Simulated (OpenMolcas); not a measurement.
# Multiconfigurational calculation for Ni³⁺

System: Ni³⁺, among 6 point charges of −2.2 e at 2.17 Å, trigonal antiprism (D3d), axial distortion 1.15, whose field is part of the energies.
Method: state-averaged CASSCF, active space 7 electrons in the shell 3d, basis ANO-RCC-VDZP, DKH2 scalar Hamiltonian, spin-orbit coupling by RASSI with atomic mean-field integrals (OpenMolcas).

**The input**
```
&GATEWAY
Coord
1

Ni 0.0 0.0 0.0
Basis=ANO-RCC-VDZP
Group=XYZ
NoMove
AngMom=0.0 0.0 0.0
AMFI
XField
3 Angstrom 0
0.000000 1.932554 0.986983 -2.200000
1.673641 -0.966277 0.986983 -2.200000
1.673641 0.966277 -0.986983 -2.200000
&SEWARD
&RASSCF
FileOrb=start.orb
Symmetry=1
Spin=4
nActEl=7 0 0
Inactive=3 6
Ras2=5 0
CIRoot=10 10 1
SDav=10
CIMx=300
Iter=120 100
PrWF=0.3
OrbListing=Nothing
MaxOrb=0
>>> COPY $Project.JobIph JOB001
&RASSCF
FileOrb=start.orb
Symmetry=1
Spin=2
nActEl=7 0 0
Inactive=3 6
Ras2=5 0
CIRoot=40 40 1
SDav=40
CIMx=300
Iter=120 100
PrWF=0.3
OrbListing=Nothing
MaxOrb=0
>>> COPY $Project.JobIph JOB002
&RASSI
NrOfJobIphs=2 10 40
1 2 3 4 5 6 7 8 9 10
1 2 3 4 5 6 7 8 9 10 11 12 13 14 15 16 17 18 19 20 21 22 23 24 25 26 27
28 29 30 31 32 33 34 35 36 37 38 39 40
IphNames
JOB001
JOB002
EJob
SpinOrbit
DIPRint=1.0
SOCoupling=1000.0
Subsets=2
Property=9
'ANGMOM' 1 'ANGMOM' 2 'ANGMOM' 3 'MLTPL  1' 1 'MLTPL  1' 2 'MLTPL  1' 3
'AMFI' 1 'AMFI' 2 'AMFI' 3
SOProperty=3
'ANGMOM' 1 'ANGMOM' 2 'ANGMOM' 3
```

The file start.orb holds starting orbitals from an earlier step. A driver script formed the levels outside the program, from RASSI's spin-orbit matrix and the active-space energies, averaged over the components of each term or state.

Run as:
```bash
OMP_NUM_THREADS=1 MOLCAS_MEM=1689 MOLCAS_PROJECT=a pymolcas a.inp > a.log  # once for each step of the input, in one work folder
```

**Output (extracts)**
```
--- SEWARD ---
Basis set label: NI.ANO-RCC...5S4P2D1F.

      Electronic valence basis set:
      ------------------
      Associated Effective Charge  28.000000 au
      Associated Actual Charge     28.000000 au
      Nuclear Model: Point charge

      Shell  nPrim  nBasis  Cartesian Spherical Contaminant
         s      21       5        X
         p      15       4        X
         d      10       2                 X
         f       6       1                 X
                  Relativistic Douglas-Kroll-Hess integrals:
                    - DKH order of Hamiltonian: 2
                    - DKH order of Properties : 0
                  Atomic mean-field integrals
--- RASSCF ---
Wave function specifications:
      -----------------------------

      Number of closed shell electrons          18
      Number of electrons in active shells       7
      Max number of holes in RAS1 space          0
      Max nr of electrons in RAS3 space          0
      Number of inactive orbitals                9
      Number of active orbitals                  5
      Number of secondary orbitals              20
      Spin quantum number                      1.5
      State symmetry                             1
Orbital specifications:
      -----------------------

      Symmetry species                           1   2
                                                ag  au
      Frozen orbitals                            0   0
      Inactive orbitals                          3   6
      Active orbitals                            5   0
      RAS1 orbitals                              0   0
      RAS2 orbitals                              5   0
      RAS3 orbitals                              0   0
      Secondary orbitals                         7  13
      Deleted orbitals                           0   0
      Number of basis functions                 15  19
      Number of CSFs                            10
      Number of root(s) required                10
      Iter CI   SX   CI       RASSCF       Energy    max ROT     max BLB   max BLB  Level Ln srch  Step   QN
          iter iter root      energy       change     param      element    value   shift minimum  type update
 Nr of preliminary CI iterations:   1
      Total energies have been shifted. Add                -1000.00 au
        1   1    6    0  -526.18435572    0.00E+00  -1.62E-01*   8  15 1  6.44E-01*  0.00   0.00    SX    NO
        2   1    7    0  -526.49591981   -3.12E-01* -7.50E-02    6  12 2  4.33E-01*  0.26   0.00    SX    NO
        3   1    7    0  -526.55280866   -5.69E-02*  5.11E-02    5  11 2 -1.94E-01*  0.00   0.00    SX    NO
        4   1    7    0  -526.56580312   -1.30E-02* -3.79E-02    6  12 2  1.50E-01*  0.15   0.00    SX    NO
        5   1    7    0  -526.57407988   -8.28E-03* -1.45E-02    5  11 2 -1.05E-01*  0.00   0.59    LS   YES
        6   1    6    0  -526.58192368   -7.84E-03* -1.00E-03    5  11 2 -7.19E-03*  0.06   1.07    QN   YES
        7   1    5    0  -526.58195892   -3.52E-05*  1.76E-04    6   9 1 -2.19E-04*  0.06   1.03    QN   YES
        8   1    4    0  -526.58195904   -1.19E-07* -4.44E-05    6  13 1 -4.91E-05   0.06   1.19    QN   YES
        9   1    3    0  -526.58195905   -4.76E-09  -1.55E-06    6  13 1 -5.34E-06   0.06   1.03    QN   YES
      Convergence after  9 iterations
       10   1    3    0  -526.58195905   -1.91E-11  -1.55E-06    6  13 1 -5.09E-07   0.06   1.03    QN   YES
      Natural orbitals and occupation numbers for root  1
      sym 1:   1.014632   1.985368   1.000000   1.985368   1.014632
      Natural orbitals and occupation numbers for root  2
      sym 1:   1.119825   1.000000   1.880175   1.119825   1.880175
      Natural orbitals and occupation numbers for root  3
      sym 1:   1.880175   1.000000   1.880175   1.119825   1.119825
::    RASSCF root number  1 Total energy:  -1526.61988304
::    RASSCF root number  2 Total energy:  -1526.61958914
::    RASSCF root number  3 Total energy:  -1526.61958914
::    RASSCF root number  4 Total energy:  -1526.61136770
::    RASSCF root number  5 Total energy:  -1526.61136769
::    RASSCF root number  6 Total energy:  -1526.60300555
::    RASSCF root number  7 Total energy:  -1526.59715553
::    RASSCF root number  8 Total energy:  -1526.52141051
::    RASSCF root number  9 Total energy:  -1526.52141051
::    RASSCF root number 10 Total energy:  -1526.49481166
--- RASSCF ---
Wave function specifications:
      -----------------------------

      Number of closed shell electrons          18
      Number of electrons in active shells       7
      Max number of holes in RAS1 space          0
      Max nr of electrons in RAS3 space          0
      Number of inactive orbitals                9
      Number of active orbitals                  5
      Number of secondary orbitals              20
      Spin quantum number                      0.5
      State symmetry                             1
Orbital specifications:
      -----------------------

      Symmetry species                           1   2
                                                ag  au
      Frozen orbitals                            0   0
      Inactive orbitals                          3   6
      Active orbitals                            5   0
      RAS1 orbitals                              0   0
      RAS2 orbitals                              5   0
      RAS3 orbitals                              0   0
      Secondary orbitals                         7  13
      Deleted orbitals                           0   0
      Number of basis functions                 15  19
      Number of CSFs                            40
      Number of root(s) required                40
      Iter CI   SX   CI       RASSCF       Energy    max ROT     max BLB   max BLB  Level Ln srch  Step   QN
          iter iter root      energy       change     param      element    value   shift minimum  type update
 Nr of preliminary CI iterations:   1
      Total energies have been shifted. Add                -1000.00 au
        1   1    6    0  -526.44252484    0.00E+00   5.98E-03    8  15 1 -1.82E-02*  0.06   0.00    SX    NO
        2   1    6    0  -526.44277392   -2.49E-04* -3.45E-03    5  11 2 -1.63E-02*  0.04   0.00    SX    NO
        3   1    6    0  -526.44283264   -5.87E-05* -2.85E-03    4  12 2  1.01E-02*  0.05   0.00    SX    NO
        4   1    6    0  -526.44286647   -3.38E-05* -2.16E-03    5  11 2 -8.14E-03*  0.04   0.00    SX    NO
        5   1    6    0  -526.44288596   -1.95E-05* -9.40E-04    5  11 2  6.22E-03*  0.05   0.56    LS   YES
        6   1    4    0  -526.44291499   -2.90E-05*  8.00E-06    8  15 1 -3.20E-05   0.05   1.00    QN   YES
        7   1    3    0  -526.44291500   -1.64E-09   1.54E-06    6  10 2 -6.98E-06   0.05   1.12    QN   YES
      Convergence after  7 iterations
        8   1    3    0  -526.44291500   -3.16E-11   1.54E-06    5  11 2 -3.52E-07   0.05   1.12    QN   YES
      Natural orbitals and occupation numbers for root  1
      sym 1:   0.768331   1.201601   1.613453   1.693492   1.723123
      Natural orbitals and occupation numbers for root  2
      sym 1:   0.776328   1.184776   1.692901   1.626414   1.719582
      Natural orbitals and occupation numbers for root  3
      sym 1:   1.129373   1.632289   1.075963   1.682514   1.479861
::    RASSCF root number  1 Total energy:  -1526.52109924
::    RASSCF root number  2 Total energy:  -1526.52109923
::    RASSCF root number  3 Total energy:  -1526.51887248
::    RASSCF root number  4 Total energy:  -1526.51887248
::    RASSCF root number  5 Total energy:  -1526.51799274
::    RASSCF root number  6 Total energy:  -1526.51740783
::    RASSCF root number  7 Total energy:  -1526.51419255
::    RASSCF root number  8 Total energy:  -1526.51419255
::    RASSCF root number  9 Total energy:  -1526.51122141
::    RASSCF root number 10 Total energy:  -1526.49902558
::    RASSCF root number 11 Total energy:  -1526.49902558
::    RASSCF root number 12 Total energy:  -1526.49251253
::    RASSCF root number 13 Total energy:  -1526.49251253
::    RASSCF root number 14 Total energy:  -1526.48872680
::    RASSCF root number 15 Total energy:  -1526.48284315
::    RASSCF root number 16 Total energy:  -1526.48284315
::    RASSCF root number 17 Total energy:  -1526.48165788
::    RASSCF root number 18 Total energy:  -1526.47931931
::    RASSCF root number 19 Total energy:  -1526.47636638
::    RASSCF root number 20 Total energy:  -1526.47636637
::    RASSCF root number 21 Total energy:  -1526.47284805
::    RASSCF root number 22 Total energy:  -1526.47183820
::    RASSCF root number 23 Total energy:  -1526.47183820
::    RASSCF root number 24 Total energy:  -1526.46917771
::    RASSCF root number 25 Total energy:  -1526.46644136
::    RASSCF root number 26 Total energy:  -1526.46644136
::    RASSCF root number 27 Total energy:  -1526.46302514
::    RASSCF root number 28 Total energy:  -1526.46302514
::    RASSCF root number 29 Total energy:  -1526.39018424
::    RASSCF root number 30 Total energy:  -1526.39002466
--- RASSI ---
SPIN-FREE ENERGIES:
  (Shifted by EMIN (a.u.) =      -1526.6198830448)

 SF State       Relative EMIN(au)   Rel lowest level(eV)    D:o, cm**(-1)      L_eff

     1             0.0000000000        0.0000000000              0.0000         3.0
     2             0.0002939009        0.0079974518             64.5038         3.0
     3             0.0002939034        0.0079975189             64.5043         3.0
     4             0.0085153475        0.2317144100           1868.9028         3.0
     5             0.0085153513        0.2317145127           1868.9036         3.0
     6             0.0168774923        0.4592599631           3704.1814         3.0
     7             0.0227275174        0.6184472555           4988.1135         3.0
     8             0.0984725375        2.6795742530          21612.2239         1.1
     9             0.0984725375        2.6795742530          21612.2239         1.1
    11             0.0987838090        2.6880443817          21680.5401         4.0
    12             0.0987838111        2.6880444382          21680.5405         4.0
    13             0.1010105615        2.7486374034          22169.2557         4.1
    14             0.1010105615        2.7486374034          22169.2557         4.1
    15             0.1018903061        2.7725764746          22362.3374         4.0
    16             0.1024752150        2.7884926555          22490.7100         4.0
    17             0.1056904977        2.8759849564          23196.3830         4.0
    18             0.1056904984        2.8759849745          23196.3832         4.0
    19             0.1086616313        2.9568336205          23848.4715         4.0
    20             0.1208574672        3.2886992220          26525.1481         4.8
    21             0.1208574684        3.2886992527          26525.1483         4.8
    10             0.1250713896        3.4033658899          27449.9971         1.0
    22             0.1273705123        3.4659282057          27954.5962         3.6
    23             0.1273705135        3.4659282379          27954.5965         3.6
    24             0.1311562429        3.5689431829          28785.4681         2.3
    25             0.1370398948        3.7290455087          30076.7804         3.8
    26             0.1370398948        3.7290455087          30076.7804         3.8
    27             0.1382251633        3.7612983071          30336.9168         4.3
    28             0.1405637390        3.8249341944          30850.1748         4.6
    29             0.1435166680        3.9052874861          31498.2678         4.6
    30             0.1435166699        3.9052875365          31498.2682         4.6
    31             0.1470349940        4.0010260129          32270.4511         3.1
    32             0.1480448423        4.0285053860          32492.0872         4.7
    33             0.1480448423        4.0285053860          32492.0872         4.7
    34             0.1507053305        4.1009009571          33075.9969         4.8
    35             0.1534416804        4.1753608311          33676.5562         2.4
    36             0.1534416808        4.1753608436          33676.5563         2.4
    37             0.1568579044        4.2683210232          34426.3308         2.5
    38             0.1568579044        4.2683210232          34426.3308         2.5
    39             0.2296988017        6.2504228134          50413.0598         3.0
    40             0.2298583810        6.2547651882          50448.0834         3.0
Eigenvalues of complex Hamiltonian:
   -----------------------------------
  (Shifted by EMIN (a.u.) =      -1526.6198830448)

 SO State       Relative EMIN(au)   Rel lowest level(eV)    D:o, cm**(-1)     J-value

     1            -0.0049105648        0.0000000000              0.0000         4.1
     2            -0.0049105648        0.0000000000              0.0000         4.1
     3            -0.0037562578        0.0314102954            253.3411         3.9
     4            -0.0037562578        0.0314102954            253.3411         3.9
     5            -0.0020869893        0.0768334042            619.7032         3.4
     6            -0.0020869893        0.0768334042            619.7032         3.4
     7            -0.0008075344        0.1116491455            900.5111         3.2
     8            -0.0008075344        0.1116491455            900.5111         3.2
     9             0.0014301900        0.1725407295           1391.6348         2.7
    10             0.0014301900        0.1725407295           1391.6348         2.7
    11             0.0027843728        0.2093899205           1688.8436         2.4
    12             0.0027843728        0.2093899205           1688.8436         2.4
    13             0.0078901323        0.3483247130           2809.4283         2.9
    14             0.0078901323        0.3483247130           2809.4283         2.9
    15             0.0083307786        0.3603153114           2906.1390         2.9
    16             0.0083307786        0.3603153114           2906.1390         2.9
    17             0.0098752399        0.4023422446           3245.1091         2.6
    18             0.0098752399        0.4023422446           3245.1091         2.6
    19             0.0114952212        0.4464241819           3600.6539         2.2
    20             0.0114952212        0.4464241819           3600.6539         2.2
    21             0.0146287456        0.5316917247           4288.3830         1.9
    22             0.0146287456        0.5316917247           4288.3830         1.9
    23             0.0169645624        0.5952525375           4801.0355         1.8
    24             0.0169645624        0.5952525375           4801.0355         1.8
    25             0.0237197091        0.7790694421           6283.6188         2.0
    26             0.0237197091        0.7790694421           6283.6188         2.0
    27             0.0254536942        0.8262535816           6664.1846         1.7
    28             0.0254536942        0.8262535816           6664.1846         1.7
    29             0.0954582068        2.7311734122          22028.3992         2.4
    30             0.0954582068        2.7311734122          22028.3992         2.4
    31             0.0964463136        2.7580611674          22245.2635         1.2
    32             0.0964463136        2.7580611674          22245.2635         1.2
    33             0.0971367114        2.7768478502          22396.7883         1.8
    34             0.0971367114        2.7768478502          22396.7883         1.8
    35             0.0977265553        2.7928983198          22526.2441         2.7
    36             0.0977265553        2.7928983198          22526.2441         2.7
    37             0.0982636351        2.8075130043          22644.1195         2.8
    38             0.0982636351        2.8075130043          22644.1195         2.8
    39             0.0990262134        2.8282638176          22811.4861         3.1
    40             0.0990262134        2.8282638176          22811.4861         3.1
    41             0.0994329444        2.8393315327          22900.7532         1.8
Weights of the five most important spin-orbit-free states for each spin-orbit state.

 SO State  Total energy (au)           Spin-free states, spin, and weights
 -------------------------------------------------------------------------------------------------------
    1        -0.004911       1 1.5  0.4628    2 1.5  0.2572    3 1.5  0.2572    4 1.5  0.0097    5 1.5  0.0097
    2        -0.004911       1 1.5  0.4628    2 1.5  0.2572    3 1.5  0.2572    4 1.5  0.0097    5 1.5  0.0097
    3        -0.003756       1 1.5  0.4379    3 1.5  0.2435    2 1.5  0.2435    4 1.5  0.0342    5 1.5  0.0342
    4        -0.003756       1 1.5  0.4379    3 1.5  0.2435    2 1.5  0.2435    4 1.5  0.0342    5 1.5  0.0342
    5        -0.002087       2 1.5  0.4051    3 1.5  0.4051    4 1.5  0.0824    5 1.5  0.0824    1 1.5  0.0119
    6        -0.002087       2 1.5  0.4051    3 1.5  0.4051    4 1.5  0.0824    5 1.5  0.0824    1 1.5  0.0119
    7        -0.000808       3 1.5  0.4184    2 1.5  0.4184    5 1.5  0.0623    4 1.5  0.0623    1 1.5  0.0300
    8        -0.000808       3 1.5  0.4184    2 1.5  0.4184    5 1.5  0.0623    4 1.5  0.0623    1 1.5  0.0300
    9         0.001430       1 1.5  0.5080    3 1.5  0.1850    2 1.5  0.1850    4 1.5  0.0396    5 1.5  0.0396
   10         0.001430       1 1.5  0.5080    3 1.5  0.1850    2 1.5  0.1850    4 1.5  0.0396    5 1.5  0.0396
   11         0.002784       1 1.5  0.3814    3 1.5  0.2312    2 1.5  0.2312    4 1.5  0.0758    5 1.5  0.0758
   12         0.002784       1 1.5  0.3814    3 1.5  0.2312    2 1.5  0.2312    4 1.5  0.0758    5 1.5  0.0758
```

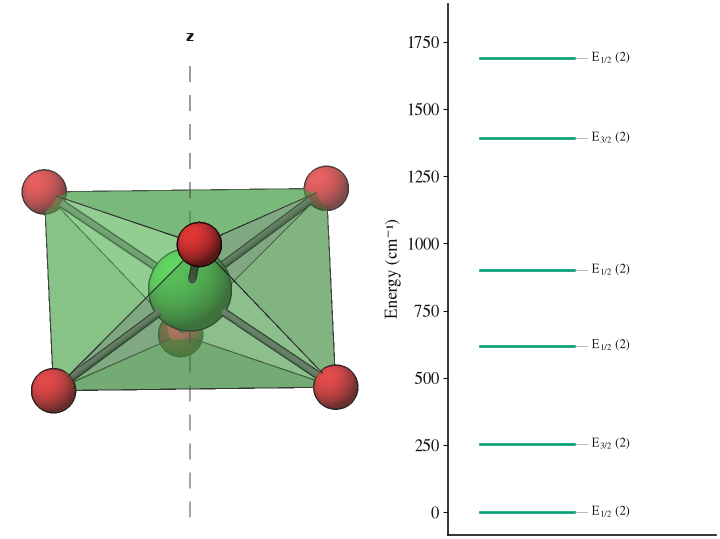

*Ni³⁺ (3d⁷) among 6 point charges of −2.2 e at 2.17 Å, arranged as: trigonal antiprism (D3d), axial distortion 1.15, with its levels. Labels give the representation in O, Td, D4 or D3 as the site allows (double group for half-integer spin) where it could be assigned and, in brackets, the degeneracy; spin-free states, where drawn, share the zero of the spin-orbit levels.*

The ground level is E₁/₂, a Kramers doublet, 100 % from states of spin multiplicity 4. Its principal g values are 1.74, 6.18 and 6.18, easy-plane. The next level lies at 253 cm⁻¹ (E₃/₂).

**Results in brief**

```tsv
quantity	value
outcome	converged
energy of the lowest spin-free term	−1526.61988 hartree
energy of the lowest spin-orbit level	−1526.62479 hartree
largest spread among components of a term	0.0 cm⁻¹
hardware	1 thread of Arm Neoverse V1, 24 GiB of memory available, shared host
wall time	10 s
```

**Remarks**

Without dynamic correlation the splittings between terms come out too large, often by 20 to 50 %. Caveats: point charges lack covalency, field too small at true ligand charges; small active space favours high spin, ground spin may be wrong.
